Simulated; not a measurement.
Single-point calculation, with input and output: Cu4F

Cu4F (slab, 5 atoms in the cell), computed with DFT, PBEsol, plane waves, PAW, no spin polarisation.

The structure derives from an entry of the Crystallography Open Database. Figures and captions count atoms from 1; the log counts them from 0 in places.

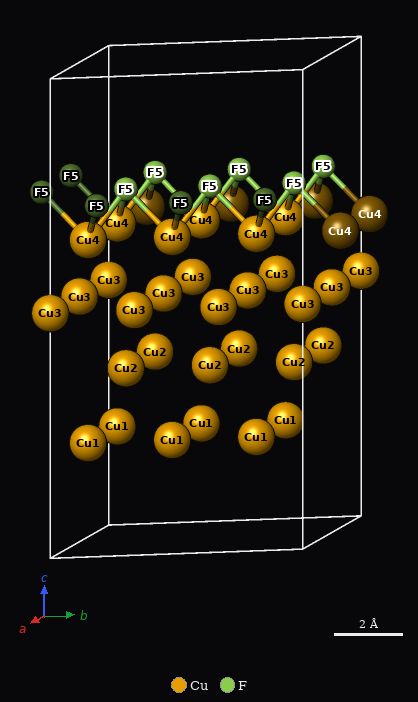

**Figure 1.** The input geometry (ball-and-stick view of the 2 × 3 repeat of the cell, with the vacuum cut short, seen slightly off an axis; neighbours outside the cell are drawn fainter; atoms are numbered from 1 in the order of the input).

## Results in brief

```csv
quantity,value
outcome,converged
electrons treated,83
free energy,−27153.7580 eV
Fermi energy,1.680 eV
gap on the k-point mesh,none (metallic)
largest force (length of the vector),0.089 eV/Å
hardware,"1 thread of Arm Neoverse V2, 24 GiB of memory available, shared host"
wall time,15 s
peak memory,0.37 GiB
```

## Notes

Settings chosen away from the usual ones: accuracy set to low; scf.occupations.method set to fermi_dirac (from gaussian); scf.occupations.width set to 0.2 (from 0.1); basis.ecutwfc removed. These settings are looser than, or depart from, a standard set-up, so the numbers are not reference values for this system. The input asks for low accuracy. The run has no spin polarisation, so a magnetic state may lie lower.

## The input
```yaml
crystal:
  lattice:
    - [2.5196845177, 0.0, 0.0]
    - [-1.2598422588, 2.1821108018, 0.0]
    - [0.0, 0.0, 25.1719413811]
  atoms:
    - { symbol: Cu, position: [0.6666666667, 0.3333333333, 0.33767757] }
    - { symbol: Cu, position: [0.3333333333, 0.6666666667, 0.419408008] }
    - { symbol: Cu, position: [0.0, 0.0, 0.5011223789] }
    - { symbol: Cu, position: [0.6666666667, 0.3333333333, 0.5810334304] }
    - { symbol: F, position: [0.3333333333, 0.6666666667, 0.6340794088] }
kpoints:
  mp_grid: { grid: [12, 12, 1] }
hamiltonian:
  xc: pbesol
scf:
  occupations: { method: fermi_dirac, width: 0.2 }
output:
  forces: true
  eigenvalues: true
efield:
  axis: 3
  dipole_correction: true
  ramp_width: 0.04
accuracy: low
```

Launch command:
```bash
dft run input.yaml --threads 1 --pin off --max-ram 2560MiB --backend cpu --events-out ev --progress --plain --runs-dir out
```

## Output
```
band count auto-derived: 52 (N_el = 83.0; filled up to band 42; 50 by the electrons, moments and atoms)
Engine: dft, aarch64-unknown-linux-gnu
Pseudopotentials: kind: paw
Pseudopotential: Cu, paw, valence charge 19, recommended cutoff 420 eV (normal), Cu.paw
Pseudopotential: F, paw, valence charge 7, recommended cutoff 420 eV (normal), F.paw
Functional definition: PBEsol
  exchange = pbesol_x
  correlation = pbesol_c
Crystal: 5 atoms, lattice volume = 138.401 Å³
Basis set: ecut = 420 eV, 2731 PW (Γ), exchange–correlation on 36×36×360 points (8 copies of the dense FFT grid, shifted against one another)
Bands: 52, of which v1, the nominal top of the filled ones, is band 42 counted from 1 (41 counted from 0)
Symmetry: 6 space group operations
Space group: P3m1 (ITA 156), of the structure as read, at distance tolerance 5.2e-5 Å
k-points: 19 of 144 (time reversal used)
Non-local potential: Cu, projectors of the file, l = 0: 3, l = 1: 2, l = 2: 3, l = 3: 1
Non-local potential: F, projectors of the file, l = 0: 2, l = 1: 2, l = 2: 1
PAW form: soft (Blöchl's): semilocal exchange-correlation on the pseudo side does not see the compensation charge
PAW frozen core: Cu, regenerated for the run's functional, and the local potential with it (the file was generated under x = pbe(κ = 0.804, μ = 0.2195149727645171), c = pbe(β = 0.06672455060314922))
PAW frozen core: F, regenerated for the run's functional, and the local potential with it (the file was generated under x = pbe(κ = 0.804, μ = 0.2195149727645171), c = pbe(β = 0.06672455060314922))
PAW one-centre angular grid: Cu, 590 points (default); XC on 64 Gauss nodes
PAW one-centre angular grid: F, 110 points (default); XC on 64 Gauss nodes
Initial density: superposition of atomic densities (neutral atoms: chi_scale 0, normalization atom), corrected by the library's trained network
Initial wavefunctions: pseudopotential atomic-orbital guess
Functional: x = pbesol(κ = 0.804, μ = 0.12345679012345678), c = pbesol(β = 0.046)
SCF iter   1: F=—  HF=-27153.835163 eV  |F-HF|=—  |Δ(HF+E_count)|=         —  Δρ=2.05e-2  dr2=2.65e0  ethr=1.77e-3  p=-0.128 e·Å  D=-1.67e-1 V/Å  ΔV_dip=4.20 eV  dr2_dipole=1.08e0  V_vac-E_F(+/−)=8.74/4.54 eV  ⟨swp⟩=11.3  Hψ=5235  notcnv=0  defer=17
efield: sawtooth ramp at fractional position 0.9659 (placed from the atoms, in the widest stretch of the axis that holds none; the zero of the levels goes with the place), width 0.0400; the density the first Hamiltonian is built on has a dipole p = -0.128 e·Å; the dipole correction subtracts the counter field D = -1.67e-1 V/Å, which shifts the + side's vacuum level by +4.20 eV against the − side's; the planar-averaged density in the ramp window peaks in size at 2.6e-5 e/Å³
preconditioner: auto → LDOS  [metal: Δε(μ)=0.354 eV  Ē_g=11.301 eV  σ=0.200 eV  W_gap=0.36  n_scr=20 (ndim 8)  ℏωp=22.5 eV  f_vac=0.603  D(μ)=2.61/eV (n_scr^D=14)  β→1.0]
SCF iter   2: F=—  HF=-27153.940020 eV  |F-HF|=—  |Δ(HF+E_count)|=   1.05e-1  Δρ=3.07e-2  dr2=7.37e-1  ethr=1.77e-3  p=-0.114 e·Å  D=-1.49e-1 V/Å  ΔV_dip=3.76 eV  dr2_dipole=6.49e-3  V_vac-E_F(+/−)=8.89/5.13 eV  ⟨swp⟩=2.6  Hψ=1752  notcnv=0  defer=44
SCF iter   3: F=—  HF=-27153.800437 eV  |F-HF|=—  |Δ(HF+E_count)|=   1.40e-1  Δρ=1.43e-2  dr2=1.85e-1  ethr=8.88e-4  p=-0.116 e·Å  D=-1.51e-1 V/Å  ΔV_dip=3.81 eV  dr2_dipole=1.07e-2  V_vac-E_F(+/−)=8.83/5.03 eV  ⟨swp⟩=2.0  Hψ=1386  notcnv=0  defer=44
SCF iter   4: F=—  HF=-27153.759582 eV  |F-HF|=—  |Δ(HF+E_count)|=   4.09e-2  Δρ=3.40e-3  dr2=2.16e-2  ethr=2.23e-4  p=-0.114 e·Å  D=-1.49e-1 V/Å  ΔV_dip=3.74 eV  dr2_dipole=5.07e-3  V_vac-E_F(+/−)=8.72/4.97 eV  ⟨swp⟩=2.1  Hψ=1601  notcnv=0  defer=44
SCF iter   5: F=—  HF=-27153.757941 eV  |F-HF|=—  |Δ(HF+E_count)|=   1.64e-3  Δρ=1.77e-3  dr2=3.94e-3  ethr=2.60e-5  p=-0.113 e·Å  D=-1.47e-1 V/Å  ΔV_dip=3.70 eV  dr2_dipole=9.65e-5  V_vac-E_F(+/−)=8.69/4.99 eV  ⟨swp⟩=2.2  Hψ=1479  notcnv=0  defer=41
SCF iter   6: F=—  HF=-27153.758149 eV  |F-HF|=—  |Δ(HF+E_count)|=   2.08e-4  Δρ=1.05e-3  dr2=1.86e-3  ethr=4.74e-6  p=-0.112 e·Å  D=-1.46e-1 V/Å  ΔV_dip=3.68 eV  dr2_dipole=6.05e-5  V_vac-E_F(+/−)=8.66/4.99 eV  ⟨swp⟩=2.4  Hψ=1548  notcnv=0  defer=41
SCF iter   7: F=—  HF=-27153.757937 eV  |F-HF|=—  |Δ(HF+E_count)|=   2.12e-4  Δρ=7.28e-4  dr2=5.46e-4  ethr=2.24e-6  p=-0.111 e·Å  D=-1.45e-1 V/Å  ΔV_dip=3.64 eV  dr2_dipole=9.74e-6  V_vac-E_F(+/−)=8.64/5.00 eV  ⟨swp⟩=2.2  Hψ=1425  notcnv=0  defer=41
SCF iter   8: F=—  HF=-27153.757831 eV  |F-HF|=—  |Δ(HF+E_count)|=   1.06e-4  Δρ=2.94e-4  dr2=7.97e-5  ethr=6.57e-7  p=-0.110 e·Å  D=-1.44e-1 V/Å  ΔV_dip=3.63 eV  dr2_dipole=4.70e-6  V_vac-E_F(+/−)=8.63/5.00 eV  ⟨swp⟩=2.0  Hψ=1307  notcnv=0  defer=41
SCF iter   9: F=—  HF=-27153.757964 eV  |F-HF|=—  |Δ(HF+E_count)|=   1.34e-4  Δρ=1.47e-4  dr2=2.65e-5  ethr=9.61e-8  p=-0.110 e·Å  D=-1.44e-1 V/Å  ΔV_dip=3.63 eV  dr2_dipole=2.48e-6  V_vac-E_F(+/−)=8.63/5.00 eV  ⟨swp⟩=2.5  Hψ=1605  notcnv=0  defer=41
SCF iter  10: F=—  HF=-27153.757996 eV  |F-HF|=—  |Δ(HF+E_count)|=   3.15e-5  Δρ=5.79e-5  dr2=3.07e-6  ethr=3.19e-8  p=-0.110 e·Å  D=-1.44e-1 V/Å  ΔV_dip=3.63 eV  dr2_dipole=2.00e-9  V_vac-E_F(+/−)=8.63/5.00 eV  ⟨swp⟩=2.0  Hψ=1276  notcnv=0  defer=41
SCF iter  11: F=—  HF=-27153.758006 eV  |F-HF|=—  |Δ(HF+E_count)|=   1.01e-5  Δρ=1.15e-5  dr2=2.24e-7  ethr=3.70e-9  p=-0.110 e·Å  D=-1.44e-1 V/Å  ΔV_dip=3.63 eV  dr2_dipole=1.05e-8  V_vac-E_F(+/−)=8.63/5.00 eV  ⟨swp⟩=2.1  Hψ=1356  notcnv=0  defer=41
SCF iter  12: F=-27153.758008 eV  HF=-27153.758008 eV  |F-HF|=3.89e-7  |Δ(HF+E_count)|=   1.91e-6  Δρ=4.89e-6  dr2=3.77e-8  ethr=1.20e-10  p=-0.110 e·Å  D=-1.44e-1 V/Å  ΔV_dip=3.63 eV  dr2_dipole=4.51e-11  V_vac-E_F(+/−)=8.63/5.00 eV  ⟨swp⟩=16.3  Hψ=5327  notcnv=0
SCF 1 converged in 12 iterations: F = -27153.758008 eV  dr2 = 3.77e-8
  greatest PAW one-centre occupation: 1.000 electrons in one spin orbital (limit 2), on the Cu atom at site 3 (counted from 0), in its partial waves of l = 0
```

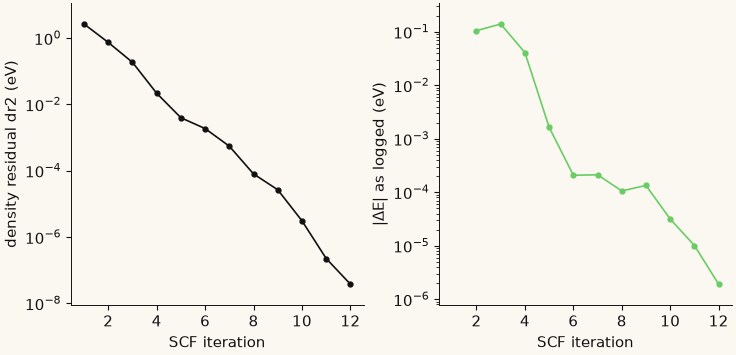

**Figure 2.** Convergence of the self-consistent field: density residual dr2 and size of the energy change against the SCF iteration. The residual falls at every step.

```
SCF converged after 12 iterations
Free energy (F): -27153.758008 eV
Harris-Foulkes:  -27153.758008 eV  (|F-HF|=3.89e-7)
Internal energy: -27153.472804 eV  (E = F + TS)
E sigma→0 (E₀):  -27153.615406 eV
Entropy (-TS):   -0.285204 eV (-57.041 meV/atom)
Fermi energy:    1.680460 eV
Dipole field:    D = -0.144143 V/Å  (p = -0.110249 e·Å, saw-weighted, corrected)
Work function:   Φ+ = 8.6268 eV   Φ− = 4.9985 eV
Levels:          The Fermi level and band energies are counted from a zero that moves with the ramp; work functions are not
--- Per-component energies (eV) ---
  E_band       = -2622.739941
  E_kinetic    = 1407.195974
  E_local      = -219194.520296  (includes V_loc(G=0)·N_el)
  E_nonlocal   = 1642.798246
  E_hartree    = 107975.535358
  E_xc         = -434.328626
  E_vxc        = -562.464343  (∫ρ·V_xc dr)
  E_paw        = -6699.046918  (= ΣΔE_a)
  E_vpaw       = -1863.347709  (= ΣTr[D̂ρ^β])
  E_aug_tail   = 0.003085  (compensation charges beyond the density's cutoff)
  E_efield     = 0.007946  (sawtooth field / dipole correction)
  E_vefield    = -3.408465  (∫n·V_field dr)
  E_ewald      = 88148.015175
  E_core_change = 0.867251  (= ΣΔE_core)
  E_smearing   = -0.285204  (= −TS)
  E_closure    = -0.000000  (closes the sum)
  Σ components = -27153.758008   (vs F -27153.758008, Δ=0.00e0)
--- Forces (eV/Å), atoms counted from 1 ---
  atom   1  Cu     0.00000000     0.00000000     0.06946168
  atom   2  Cu     0.00000000     0.00000000    -0.04160130
  atom   3  Cu     0.00000000     0.00000000    -0.08890849
  atom   4  Cu     0.00000000     0.00000000    -0.00683596
  atom   5  F      0.00000000    -0.00000000     0.06791670
  max |Σ_I F_I| component: 3.26e-5 eV/Å
--- Band table (eV; the first three rows and the last of 19) ---
  k-point 0: bands = ["-110.6611", "-110.6396", "-110.3631", "-110.2800", "-68.2071", "-68.1392", "-68.1335", "-68.1335", "-68.1118", "-68.1118", "-67.8653", "-67.8653", "-67.8318", "-67.8295", "-67.7472", "-67.7472", "-21.3435", "-7.5993", "-6.3054", "-4.8585", "-3.8463", "-1.7887", "-1.7887", "-1.7413", "-1.4808", "-1.3952", "-1.3952", "-1.3366", "-1.3366", "-1.0698", "-1.0698", "-1.0594", "-0.9074", "-0.5261", "-0.5261", "-0.3782", "-0.3782", "-0.2781", "-0.2781", "0.0520", "0.0520", "0.9480", "1.1067", "1.1067", "6.0609", "6.7842", "7.8535", "9.3550", "10.0423", "11.0181", "11.4356", "13.1538"]
  k-point 1: bands = ["-110.6603", "-110.6389", "-110.3623", "-110.2792", "-68.2054", "-68.1442", "-68.1353", "-68.1352", "-68.1181", "-68.1134", "-67.8718", "-67.8670", "-67.8311", "-67.8289", "-67.7538", "-67.7488", "-21.2808", "-7.3744", "-6.1029", "-4.6899", "-3.6858", "-2.1381", "-1.7643", "-1.6526", "-1.5665", "-1.4685", "-1.3529", "-1.3128", "-1.2670", "-1.2238", "-1.0986", "-1.0003", "-0.8844", "-0.6013", "-0.5882", "-0.3839", "-0.3805", "-0.2693", "-0.2441", "0.0347", "0.0547", "0.9966", "1.1203", "1.5198", "6.2323", "7.0081", "8.0811", "9.5825", "10.2568", "11.2371", "11.6541", "13.3646"]
  k-point 2: bands = ["-110.6580", "-110.6369", "-110.3603", "-110.2771", "-68.2012", "-68.1614", "-68.1401", "-68.1393", "-68.1322", "-68.1177", "-67.8896", "-67.8714", "-67.8291", "-67.8270", "-67.7720", "-67.7534", "-21.1054", "-6.7202", "-5.5302", "-4.2363", "-3.2672", "-2.6351", "-1.8951", "-1.7591", "-1.7359", "-1.6849", "-1.4454", "-1.2981", "-1.1772", "-1.1098", "-1.0776", "-0.9060", "-0.8512", "-0.7644", "-0.6404", "-0.5720", "-0.3851", "-0.2985", "-0.1830", "0.0613", "0.3890", "1.0975", "1.1473", "2.5686", "6.7118", "7.6456", "8.7467", "10.2426", "10.8981", "11.8672", "12.3141", "13.9821"]
  k-point 18: bands = ["-110.6473", "-110.6276", "-110.3503", "-110.2670", "-68.2068", "-68.2058", "-68.1950", "-68.1793", "-68.1567", "-68.1398", "-67.9338", "-67.9329", "-67.8201", "-67.8184", "-67.8182", "-67.8159", "-20.1820", "-3.9008", "-3.3800", "-3.2051", "-2.4407", "-2.4299", "-2.4032", "-2.2954", "-2.2944", "-2.1232", "-1.8776", "-1.5739", "-1.5672", "-1.1557", "-1.0995", "-0.6629", "-0.4824", "-0.4098", "-0.0769", "-0.0377", "-0.0051", "0.3603", "0.5274", "1.2446", "5.1932", "5.4764", "5.7657", "6.3913", "7.1166", "7.1402", "8.3001", "9.8033", "9.9278", "12.1842", "12.3642", "12.4921"]
```
